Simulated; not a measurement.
C

The calculation's input:

```
crystal:
  lattice:
    - [2.5221, 0.0, 0.0]
    - [-1.26105, 2.18420267, 0.0]
    - [0.0, 0.0, 4.1186]
  atoms:
    - { symbol: C, position: [0.33333333, 0.66666667, 0.0625] }
    - { symbol: C, position: [0.66666667, 0.33333333, 0.5625] }
    - { symbol: C, position: [0.33333333, 0.66666667, 0.4375] }
    - { symbol: C, position: [0.66666667, 0.33333333, 0.9375] }
kpoints:
  mp_grid:
    grid: [13, 13, 7]
    shift: [0.0, 0.0, 0.0]
hamiltonian:
  xc: pbe
scf:
  occupations:
    method: methfessel_paxton
output:
  write_density: true
  write_potential: true
  volumetric_format: npy
  elf: true
  dos:
    de: 0.05
    projected: true
  eigenvalues: true
```

Run with:

```sh
python report_c.py
```

Below, planes, directions and counts refer to the conventional cell (a = 2.52 Å, b = 2.52 Å, c = 4.12 Å, α = 90.00°, β = 90.00°, γ = 120.00°).

Space group P6₃/mmc.

Theory: DFT PBE, plane waves, PAW.

In a PAW calculation such maps are meaningful between the atoms, not at the nuclei.

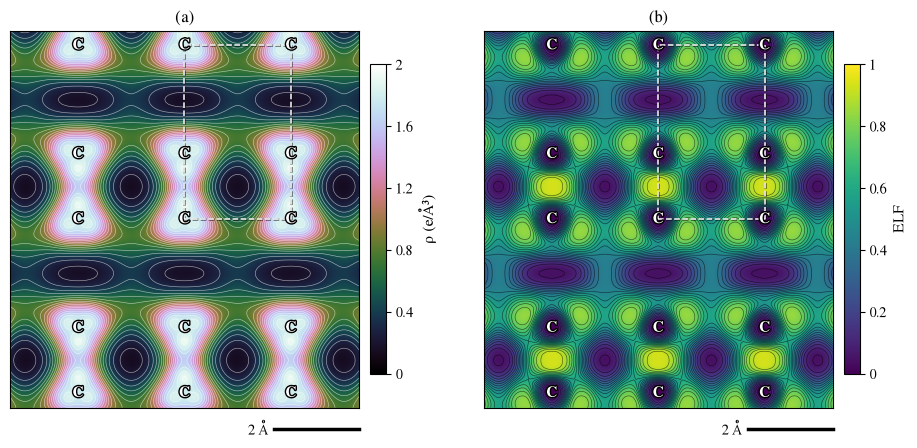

Figure 1. (a) valence charge density (pseudo); (b) electron localisation function on the (100) plane of the conventional cell.

Describe what can be read from this map.

- The plane passes through C nuclei.
- Atoms just off the plane (C, 0.7 Å away) can leave unmarked features too.
- C–C (1.54 Å): the density is about 1.6 e/Å³ at the midpoint; the ELF peaks at about 0.95 between the atoms (a shared electron pair).
- Between the atoms the lowest density in this plane is 0.14 e/Å³.

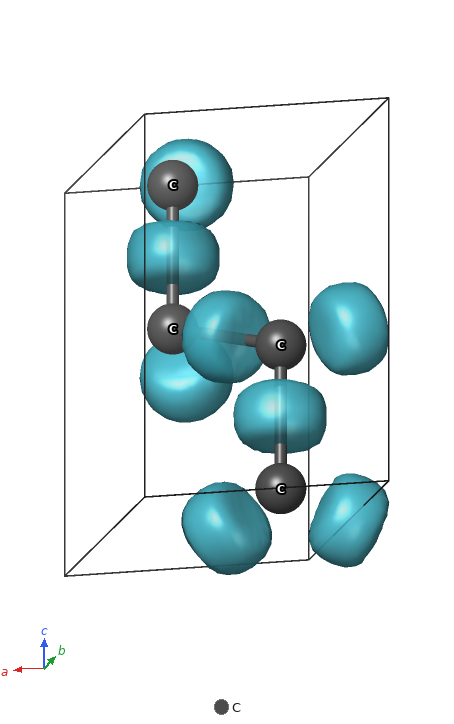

Figure 2. Isosurface of the electron localisation function at 0.75 (cyan), seen at an oblique angle. Only the valence region is drawn (cores and ρ < 0.01 e/Å³ removed). Sticks mark near contacts.

Describe the localisation domains.

At this value the surface marks out eight regions between bonded C–C atoms (shared pairs), counted in one cell of 4 atoms. Any copies at cell faces, edges or corners count once.

Metal or insulator at this level of theory?

It is gapped, with a Kohn–Sham gap of 3.5 eV on the k-point mesh (the band edges may lie off the mesh, which would make the gap smaller).

Cost: the run behind this (4 atoms in its input) took 1.3 s of wall time on one thread of Arm Neoverse V2. The host was shared, so the time is rough. The program was a development build.
